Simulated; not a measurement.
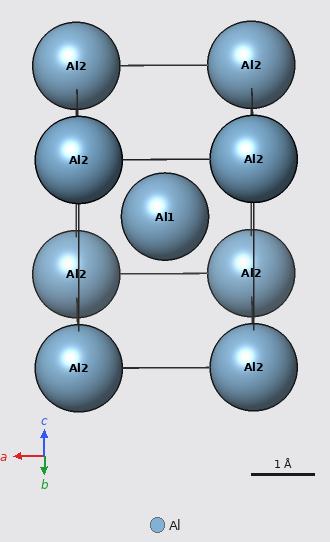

*The input geometry (spheres-only view of the reduced cell, seen at an oblique angle; atoms are numbered from 1 in the order of the input).*

## Al: geometry relaxation

- system: Al (Immm, 2 atoms in the cell)
- method: DFT LDA, scalar-relativistic, plane waves, PAW, no spin polarisation

The structure derives from a Materials Project entry. It belongs to a series of runs on one base structure; here: film's bulk on the substrate's plane, third vector and atoms relaxed. Figures and captions count atoms from 1; the log counts them from 0 in places.

### The input
```yaml
crystal:
  lattice:
    - [3.9749643253, 0.0, 0.0]
    - [0.0, 5.6214484588, 0.0]
    - [-1.9874821627, 1.4053621147, 1.4120977445]
  atoms:
    - { symbol: Al, position: [0.0, 0.5, 0.0] }
    - { symbol: Al, position: [0.0, 0.0, 0.0] }
basis:
  ecutwfc: 420
kpoints:
  mp_grid: { grid: [9, 6, 24] }
hamiltonian:
  xc: lda
scf:
  occupations: { method: gaussian, width: 0.1 }
output:
  forces: true
  stress: true
  eigenvalues: true
relax:
  adjacent_minimum: "off"
  f_tol: 0.01
  max_steps: 50
  cell: { fix: [a, b, gamma], stress_tol: 0.1 }
```

Run on 4 threads of AMD EPYC (Zen 3), 24 GiB of memory available, shared host.

Launched with:
```bash
dft run input.yaml --threads 4 --pin off --max-ram 8192MiB --backend cpu --events-out ev --progress --plain --runs-dir out
```

### Output
```
Warning: crystal.symmetry: narrowed to the stabiliser of the k-point mesh — unitary ops 8 → 4; excluded 4 operations that carry a point of the 9×6×24 mesh (shift [0, 0, 0]) off the mesh (the run samples exactly the mesh kpoints.mp_grid names, as under crystal.symmetry.detect: false, and its converged state has the mesh's symmetry, not the crystal's; ε∞, the Born charges and the force constants of a linear response (`dielectric:` by the response, `phonons.method: dfpt`) are averaged over those of the crystal's operations that the state keeps within a tolerance, where `mesh_tensors`, `unaveraged_element` or `gamma_mean_max_change_ev_ang2` stands beside them; a row that `dielectric.field_direction` solves alone is averaged likewise, with nothing beside; a Γ-centred mesh of equal divisions is mapped onto itself by every operation and keeps the whole group, as does a half-shifted one under kpoints.further_shifts: images)
Engine: dft, x86_64-unknown-linux-gnu
Pseudopotentials: kind: paw
Pseudopotential: Al, paw, valence charge 3, recommended cutoff 420 eV (normal), Al.paw
Functional definition: SPW92
  exchange = slater_x
  correlation = pw_c
Crystal: 2 atoms, lattice volume = 31.553 Å³
Basis set: ecut = 420 eV, 633 PW (Γ)
Bands: 7, of which v1, the nominal top of the filled ones, is band 3 counted from 1 (2 counted from 0)
Symmetry: 4 space group operations
k-points: 650 of 1296
Non-local potential: Al, projectors of the file, l = 0: 2, l = 1: 2, l = 2: 1
PAW form: soft (Blöchl's): semilocal exchange-correlation on the pseudo side does not see the compensation charge
PAW frozen core: Al, regenerated for the run's functional, and the local potential with it (the file was generated under x = pbe(κ = 0.804, μ = 0.2195149727645171), c = pbe(β = 0.06672455060314922))
PAW one-centre angular grid: Al, 110 points (default); XC on 64 Gauss nodes
Initial density: superposition of atomic densities (neutral atoms: chi_scale 0, normalization atom), corrected by the library's trained network
Initial wavefunctions: pseudopotential atomic-orbital guess
Functional: x = slater, c = lda
SCF iter   1: F=—  HF=-1025.756901 eV  |F-HF|=—  |Δ(HF+E_count)|=         —  Δρ=3.54e-3  dr2=3.76e-3  ethr=1.77e-3  ⟨swp⟩=5.1  Hψ=36983  notcnv=0
preconditioner: auto → none  [metal: Δε(μ)=0.040 eV  Ē_g=9.206 eV  σ=0.100 eV  W_gap=0.22  n_scr=2 (ndim 8)  ℏωp=16.2 eV  f_vac=0.000  D(μ)=1.01/eV (n_scr^D=6)  sad-step TF]
SCF iter   2: F=—  HF=-1025.755922 eV  |F-HF|=—  |Δ(HF+E_count)|=   9.79e-4  Δρ=2.18e-3  dr2=1.50e-3  ethr=6.27e-5  ⟨swp⟩=1.0  Hψ=9752  notcnv=0
SCF iter   3: F=—  HF=-1025.755281 eV  |F-HF|=—  |Δ(HF+E_count)|=   6.41e-4  Δρ=1.05e-4  dr2=2.77e-6  ethr=2.51e-5  ⟨swp⟩=2.0  Hψ=6352  notcnv=0
SCF iter   4: F=—  HF=-1025.755278 eV  |F-HF|=—  |Δ(HF+E_count)|=   3.10e-6  Δρ=5.49e-6  dr2=8.48e-9  ethr=4.61e-8  ⟨swp⟩=1.3  Hψ=4842  notcnv=0
iter 5 did not close the SCF: its close was put off for the readings that it lacked (scf_convergence_deferred on its scf_iter line)
SCF iter   5: F=-1025.755278 eV  HF=-1025.755278 eV  |F-HF|=1.02e-11  |Δ(HF+E_count)|=   4.99e-9  Δρ=2.34e-7  dr2=1.09e-11  ethr=1.41e-10  ⟨swp⟩=2.3  Hψ=6352  notcnv=0
SCF iter   6: F=-1025.755278 eV  HF=-1025.755278 eV  |F-HF|=6.82e-13  |Δ(HF+E_count)|=  8.19e-12  Δρ=2.48e-8  dr2=8.00e-14  ethr=1.00e-12  ⟨swp⟩=1.6  Hψ=12937  notcnv=0
SCF 1 converged in 6 iterations: F = -1025.755278 eV  dr2 = 8.00e-14
  greatest PAW one-centre occupation: 0.458 electrons in one spin orbital (limit 2), on the Al atom at site 1 (counted from 0), in its partial waves of l = 0
relax step   1: F+E_penalty+E_count = -1025.75527827 eV  Δ(F+E_penalty+E_count) = +0.000e0 eV  max|allowed force component| = 9.861e-32 eV/Å  Δτ_max = 0.0000 Å  P = +0.273 GPa  Ω = 31.553 Å³  fix = [a, b, gamma]  reactions: a -1.128, b +0.898 GPa; gamma -0.000 GPa/rad  (6 SCF iters, dr2 threshold 1.00e-7 eV, accepted)
Crystal: 2 atoms, lattice volume = 31.747 Å³
Basis set: ecut = 420 eV, 635 PW (Γ)
Initial density: handed on by an earlier stage of this run
Initial wavefunctions: those handed on with the density
iter 1 solved again at ethr=7.52e-7 eV; its pass at ethr=3.10e-3 eV (dr2=4.51e-5 eV) is discarded
SCF iter   1: F=—  HF=-1025.756081 eV  |F-HF|=—  |Δ(HF+E_count)|=         —  Δρ=3.56e-4  dr2=4.60e-5  ethr=7.52e-7  ⟨swp⟩=2.5  Hψ=41284  notcnv=0
preconditioner: auto → none  [metal: Δε(μ)=0.005 eV  Ē_g=9.172 eV  σ=0.100 eV  W_gap=0.03  n_scr=2 (ndim 8)  ℏωp=16.1 eV  f_vac=0.000  D(μ)=0.92/eV (n_scr^D=6)]
SCF iter   2: F=—  HF=-1025.756061 eV  |F-HF|=—  |Δ(HF+E_count)|=   1.97e-5  Δρ=1.47e-4  dr2=7.67e-6  ethr=7.52e-7  ⟨swp⟩=1.0  Hψ=4550  notcnv=0
SCF iter   3: F=-1025.756057 eV  HF=-1025.756057 eV  |F-HF|=1.63e-8  |Δ(HF+E_count)|=   4.72e-6  Δρ=7.10e-6  dr2=1.24e-8  ethr=3.33e-9  ⟨swp⟩=3.1  Hψ=15617  notcnv=0
SCF 2 converged in 3 iterations: F = -1025.756057 eV  dr2 = 1.24e-8
relax step   2: F+E_penalty+E_count = -1025.75605655 eV  Δ(F+E_penalty+E_count) = -7.783e-4 eV  max|allowed force component| = 4.930e-32 eV/Å  Δτ_max = 0.0000 Å  P = -0.250 GPa  Ω = 31.747 Å³  energy of the carried Pulay correction = -9.407e-5 eV  fix = [a, b, gamma]  reactions: a -1.771, b +0.695 GPa; gamma -0.000 GPa/rad  (3 SCF iters, dr2 threshold 2.00e-7 eV, accepted)
Crystal: 2 atoms, lattice volume = 31.839 Å³
Basis set: ecut = 420 eV, 639 PW (Γ)
iter 1 solved again at ethr=1.75e-7 eV; its pass at ethr=3.10e-3 eV (dr2=1.05e-5 eV) is discarded
SCF iter   1: F=—  HF=-1025.756130 eV  |F-HF|=—  |Δ(HF+E_count)|=         —  Δρ=1.73e-4  dr2=1.08e-5  ethr=1.75e-7  ⟨swp⟩=2.5  Hψ=40914  notcnv=0
preconditioner: auto → none  [metal: Δε(μ)=0.005 eV  Ē_g=9.153 eV  σ=0.100 eV  W_gap=0.03  n_scr=2 (ndim 8)  ℏωp=16.1 eV  f_vac=0.000  D(μ)=0.88/eV (n_scr^D=6)]
SCF iter   2: F=—  HF=-1025.756125 eV  |F-HF|=—  |Δ(HF+E_count)|=   4.77e-6  Δρ=7.21e-5  dr2=1.82e-6  ethr=1.75e-7  ⟨swp⟩=1.0  Hψ=4550  notcnv=0
SCF iter   3: F=-1025.756124 eV  HF=-1025.756124 eV  |F-HF|=3.83e-9  |Δ(HF+E_count)|=   1.16e-6  Δρ=3.53e-6  dr2=3.03e-9  ethr=3.33e-9  ⟨swp⟩=3.0  Hψ=15199  notcnv=0
SCF 3 converged in 3 iterations: F = -1025.756124 eV  dr2 = 3.03e-9
relax step   3: F+E_penalty+E_count = -1025.75612429 eV  Δ(F+E_penalty+E_count) = -6.774e-5 eV  max|allowed force component| = 3.944e-31 eV/Å  Δτ_max = 0.0000 Å  P = -0.491 GPa  Ω = 31.839 Å³  energy of the carried Pulay correction = -1.390e-4 eV  fix = [a, b, gamma]  reactions: a -2.066, b +0.583 GPa; gamma -0.000 GPa/rad  (3 SCF iters, dr2 threshold 2.00e-7 eV, accepted)
Crystal: 2 atoms, lattice volume = 31.872 Å³
iter 1 solved again at ethr=1.16e-7 eV; its pass at ethr=3.10e-3 eV (dr2=6.97e-6 eV) is discarded
SCF iter   1: F=—  HF=-1025.756153 eV  |F-HF|=—  |Δ(HF+E_count)|=         —  Δρ=1.35e-4  dr2=6.98e-6  ethr=1.16e-7  ⟨swp⟩=2.4  Hψ=40619  notcnv=0
preconditioner: auto → none  [metal: Δε(μ)=0.024 eV  Ē_g=9.146 eV  σ=0.100 eV  W_gap=0.13  n_scr=2 (ndim 8)  ℏωp=16.1 eV  f_vac=0.000  D(μ)=0.85/eV (n_scr^D=2)]
SCF iter   2: F=—  HF=-1025.756150 eV  |F-HF|=—  |Δ(HF+E_count)|=   2.24e-6  Δρ=5.32e-5  dr2=1.06e-6  ethr=1.16e-7  ⟨swp⟩=1.0  Hψ=4550  notcnv=0
SCF iter   3: F=-1025.756150 eV  HF=-1025.756150 eV  |F-HF|=9.19e-10  |Δ(HF+E_count)|=   4.29e-7  Δρ=2.20e-6  dr2=1.00e-9  ethr=5.91e-10  ⟨swp⟩=2.9  Hψ=15341  notcnv=0
SCF 4 converged in 3 iterations: F = -1025.756150 eV  dr2 = 1.00e-9
relax step   4: F+E_penalty+E_count = -1025.75614994 eV  Δ(F+E_penalty+E_count) = -2.565e-5 eV  max|allowed force component| = 0.000e0 eV/Å  Δτ_max = 0.0000 Å  P = -0.571 GPa  Ω = 31.872 Å³  energy of the carried Pulay correction = -1.547e-4 eV  fix = [a, b, gamma]  reactions: a -2.186, b +0.524 GPa; gamma -0.000 GPa/rad  (3 SCF iters, dr2 threshold 3.55e-8 eV, accepted)
Crystal: 2 atoms, lattice volume = 31.884 Å³
Basis set: ecut = 420 eV, 641 PW (Γ)
iter 1 solved again at ethr=1.29e-7 eV; its pass at ethr=3.10e-3 eV (dr2=7.71e-6 eV) is discarded
SCF iter   1: F=—  HF=-1025.756157 eV  |F-HF|=—  |Δ(HF+E_count)|=         —  Δρ=1.41e-4  dr2=7.68e-6  ethr=1.29e-7  ⟨swp⟩=2.1  Hψ=40427  notcnv=0
preconditioner: auto → none  [metal: Δε(μ)=0.014 eV  Ē_g=9.144 eV  σ=0.100 eV  W_gap=0.08  n_scr=2 (ndim 8)  ℏωp=16.1 eV  f_vac=0.000  D(μ)=0.82/eV (n_scr^D=2)]
SCF iter   2: F=—  HF=-1025.756154 eV  |F-HF|=—  |Δ(HF+E_count)|=   2.26e-6  Δρ=5.46e-5  dr2=1.14e-6  ethr=1.28e-7  ⟨swp⟩=1.0  Hψ=4550  notcnv=0
SCF iter   3: F=-1025.756154 eV  HF=-1025.756154 eV  |F-HF|=1.80e-11  |Δ(HF+E_count)|=   3.95e-7  Δρ=1.78e-6  dr2=4.83e-10  ethr=4.62e-10  ⟨swp⟩=3.0  Hψ=15456  notcnv=0
SCF 5 converged in 3 iterations: F = -1025.756154 eV  dr2 = 4.83e-10
relax step   5: F+E_penalty+E_count = -1025.75615392 eV  Δ(F+E_penalty+E_count) = -3.980e-6 eV  max|allowed force component| = 3.944e-31 eV/Å  Δτ_max = 0.0000 Å  P = -0.596 GPa  Ω = 31.884 Å³  energy of the carried Pulay correction = -1.607e-4 eV  fix = [a, b, gamma]  reactions: a -2.236, b +0.485 GPa; gamma -0.000 GPa/rad  (3 SCF iters, dr2 threshold 2.77e-8 eV, accepted)
Initial wavefunctions: pseudopotential atomic-orbital guess (no wavefunctions were taken with the density)
iter 1 solved again at ethr=1.44e-9 eV; its pass at ethr=3.10e-3 eV (dr2=8.65e-8 eV) is discarded
SCF iter   1: F=—  HF=-1025.756341 eV  |F-HF|=—  |Δ(HF+E_count)|=         —  Δρ=1.50e-5  dr2=6.24e-9  ethr=1.44e-9  ⟨swp⟩=3.2  Hψ=51385  notcnv=0
SCF iter   2: F=—  HF=-1025.756341 eV  |F-HF|=—  |Δ(HF+E_count)|=   2.88e-8  Δρ=7.54e-6  dr2=1.53e-9  ethr=1.04e-10  ⟨swp⟩=1.0  Hψ=4550  notcnv=0
SCF iter   3: F=-1025.756341 eV  HF=-1025.756341 eV  |F-HF|=1.59e-12  |Δ(HF+E_count)|=   1.06e-8  Δρ=1.24e-7  dr2=1.39e-12  ethr=1.33e-12  ⟨swp⟩=2.3  Hψ=16089  notcnv=0
SCF 6 converged in 3 iterations: F = -1025.756341 eV  dr2 = 1.39e-12
relax step   6: F+E_penalty+E_count = -1025.75634056 eV  Δ(F+E_penalty+E_count) = -1.866e-4 eV  max|allowed force component| = 3.698e-32 eV/Å  Δτ_max = 0.0000 Å  P = -0.585 GPa  Ω = 31.884 Å³  fix = [a, b, gamma]  reactions: a -2.230, b +0.491 GPa; gamma -0.000 GPa/rad  stress off target by 3.94e-2 GPa on what of the cell is left free  SCF on the basis re-selected at this cell (its energy is not comparable with the rows above)  (3 SCF iters)
```

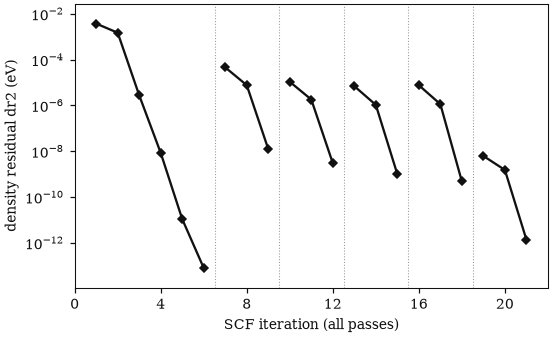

*Convergence of the self-consistent field: density residual dr2 against the SCF iteration. The dotted lines part the SCF passes of the relaxation: geometry steps, rejected trials and re-solves on a re-selected basis.*

The 6 passes take 3 to 6 iterations each, 21 in all.

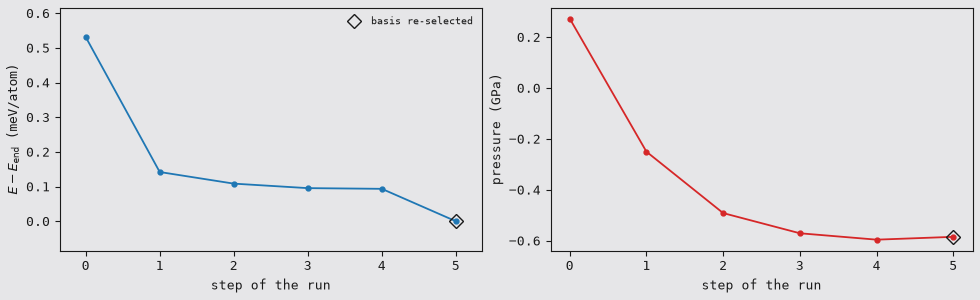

*Progress of the relaxation, step by step (the first geometry is step 0 here and step 1 in the log).*

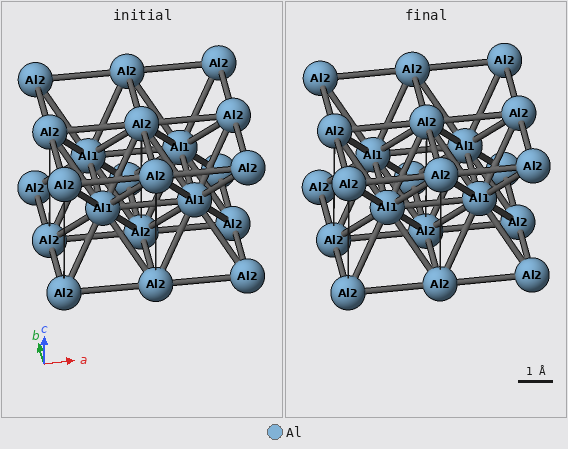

*Before (left) and after (right) the relaxation, at one scale (ball-and-stick view of the reduced cell, repeated 2 × 2 × 1, seen at an oblique angle).*

Over 4 geometry steps the energy falls by 0.4 meV per atom. All forces vanish by symmetry, so only the cell relaxes. Pressure: 0.27 GPa at the start and −0.58 GPa at the end. No atom moves by more than 0.005 Å relative to the cell. The volume changes by +1.0 %, with a 2.814 → 2.826 Å (+0.4 %), b 2.814 → 2.818 Å (+0.1 %), c 3.985 → 4.006 Å (+0.5 %), α 89.8° → 89.5°, β 89.8° → 89.3°, γ 89.9° → 89.6°. Among the contacts that change: Al1–Al2 2.824 → 2.854 Å, Al1–Al1 2.814 → 2.826 Å. The space group stays Immm (No. 71). A last SCF at the same geometry on a re-selected plane-wave basis shifts the energy by −0.1 meV per atom. (Atoms are counted from 1 in the order of the input.)

```
basis re-selected at this cell: Δ(F+E_penalty+E_count) = -1.866e-4 eV, ΔP = +0.011 GPa vs the last step (what re-selecting the basis moved, of the pressure what is left beyond the Pulay correction that the steps carried, after the strain that the cell walked since its last selection, with what the two solves' SCF thresholds leave and, on support functions, any second-order correction that the steps lacked; it is no measure of the basis error at this ecutwfc). This SCF's stress stands 3.94e-2 GPa from its target on what of the cell is left free (relax.cell.stress_tol is 1.00e-1 GPa) and its largest allowed force component is 3.70e-32 eV/Å (relax.f_tol is 1.00e-2 eV/Å): within both
SCF converged after 3 iterations
Free energy (F): -1025.756341 eV
Harris-Foulkes:  -1025.756341 eV  (|F-HF|=1.59e-12)
Internal energy: -1025.752243 eV  (E = F + TS)
E sigma→0 (E₀):  -1025.754292 eV
Entropy (-TS):   -0.004098 eV (-2.049 meV/atom)
Fermi energy:    8.098643 eV
--- Per-component energies (eV) ---
  E_band       = 21.580070
  E_kinetic    = 46.728834
  E_local      = 19.591201  (includes V_loc(G=0)·N_el)
  E_nonlocal   = 22.052472
  E_hartree    = 0.214069
  E_xc         = -79.123860
  E_vxc        = -59.164343  (∫ρ·V_xc dr)
  E_paw        = -886.604640  (= ΣΔE_a)
  E_vpaw       = -8.056224  (= ΣTr[D̂ρ^β])
  E_aug_tail   = -0.000008  (compensation charges beyond the density's cutoff)
  E_ewald      = -148.721743
  E_core_change = 0.111433  (= ΣΔE_core)
  E_smearing   = -0.004098  (= −TS)
  E_closure    = 0.000000  (closes the sum)
  Σ components = -1025.756341   (vs F -1025.756341, Δ=0.00e0)
--- Forces (eV/Å), atoms counted from 1 ---
  atom   1  Al    -0.00000000     0.00000000     0.00000000
  atom   2  Al    -0.00000000     0.00000000    -0.00000000
  max |Σ_I F_I| component: 3.94e-31 eV/Å
--- Stress (GPa, compression-positive) ---
       -2.230197       0.000005       0.035785
        0.000005       0.490542       0.000000
        0.035785       0.000000      -0.014511
  P = ⅓ Tr σ = -0.5847 GPa (-5.847 kbar)
--- Band table (eV; the first three rows and the last of 650) ---
  k-point 0: bands = ["-3.2373", "5.0885", "6.4195", "13.3948", "13.7907", "13.9063", "17.4014"]
  k-point 1: bands = ["-3.1115", "4.2855", "7.4485", "12.3228", "13.5041", "15.1212", "17.9740"]
  k-point 2: bands = ["-2.7347", "3.2666", "9.1403", "11.2935", "12.7905", "16.6194", "16.8343"]
  k-point 649: bands = ["1.8106", "2.2281", "5.1541", "5.7806", "17.4282", "17.4915", "18.2826"]
--- Relaxed structure (5 steps of the walk, 5 accepted, 1 SCFs on fresh bases) ---
  F+E_penalty+E_count = -1025.75634056 eV   max|allowed force component| = 3.698e-32 eV/Å   (the final SCF, on the basis selected at the relaxed cell)
  cell:  # Å, volume = 31.8841 Å³
    - [3.974956425917124, -2.163171899863285e-10, -0.007924611526553755]
    - [-3.0591869842038345e-10, 5.62144845879999, -3.0689611428631425e-7]
    - [-1.9902934147190545, 1.405362037716404, 1.4308689192070594]
  atoms:
    - { symbol: Al, position: [6.617444900424222e-24, 0.49999999999999983, 0.0] }
    - { symbol: Al, position: [0.0, 0.0, 0.0] }
```

### Trajectory as extended XYZ (Å, eV, eV/Å), 6 frames, from step=1 to step=6
```
2
Lattice="3.9750 0.0000 0.0000 0.0000 5.6214 0.0000 -1.9875 1.4054 1.4121" Properties=species:S:1:pos:R:3:forces:R:3 step=1 energy=-1025.75528 pressure_GPa=0.27
Al    0.0000    2.8107    0.0000    0.0000   0.0000   0.0000
Al    0.0000    0.0000    0.0000    0.0000   0.0000   0.0000
2
Lattice="3.9750 0.0000 0.0041 0.0000 5.6214 0.0000 -1.9860 1.4054 1.4187" Properties=species:S:1:pos:R:3:forces:R:3 step=2 energy=-1025.75606 pressure_GPa=-0.25
Al    0.0000    2.8107    0.0000    0.0000   0.0000   0.0000
Al    0.0000    0.0000    0.0000    0.0000   0.0000   0.0000
2
Lattice="3.9750 0.0000 0.0021 0.0000 5.6214 0.0000 -1.9867 1.4054 1.4239" Properties=species:S:1:pos:R:3:forces:R:3 step=3 energy=-1025.75612 pressure_GPa=-0.49
Al    0.0000    2.8107    0.0000    0.0000   0.0000   0.0000
Al    0.0000    0.0000    0.0000    0.0000   0.0000   0.0000
2
Lattice="3.9750 0.0000 -0.0025 0.0000 5.6214 0.0000 -1.9884 1.4054 1.4276" Properties=species:S:1:pos:R:3:forces:R:3 step=4 energy=-1025.75615 pressure_GPa=-0.57
Al    0.0000    2.8107    0.0000    0.0000   0.0000   0.0000
Al    0.0000    0.0000    0.0000    0.0000   0.0000   0.0000
2
Lattice="3.9750 0.0000 -0.0079 0.0000 5.6214 0.0000 -1.9903 1.4054 1.4309" Properties=species:S:1:pos:R:3:forces:R:3 step=5 energy=-1025.75615 pressure_GPa=-0.60
Al    0.0000    2.8107    0.0000    0.0000   0.0000   0.0000
Al    0.0000    0.0000    0.0000    0.0000   0.0000   0.0000
2
Lattice="3.9750 0.0000 -0.0079 0.0000 5.6214 0.0000 -1.9903 1.4054 1.4309" Properties=species:S:1:pos:R:3:forces:R:3 step=6 energy=-1025.75634 pressure_GPa=-0.58
Al    0.0000    2.8107    0.0000    0.0000   0.0000   0.0000
Al    0.0000    0.0000    0.0000    0.0000   0.0000   0.0000
```

### Summary

- outcome: converged
- space group (tolerance 0.01 Å): Immm (71)
- electrons treated: 6
- free energy: −1025.7563 eV
- Fermi energy: 8.099 eV
- gap on the k-point mesh: none (metallic)
- pressure: −0.58 GPa
- final volume: 31.88 Å³
- largest force (length of the vector) at the end: under 0.001 eV/Å
- final cell: a = 3.975 Å, b = 5.621 Å, c = 2.826 Å, α = 60.17°, β = 134.86°, γ = 90.00°
- wall time: 12 s (CPU time 44 s)
- peak memory: 0.54 GiB

### Notes

Warnings of the run: the k-point mesh lowers the symmetry that the run can use.
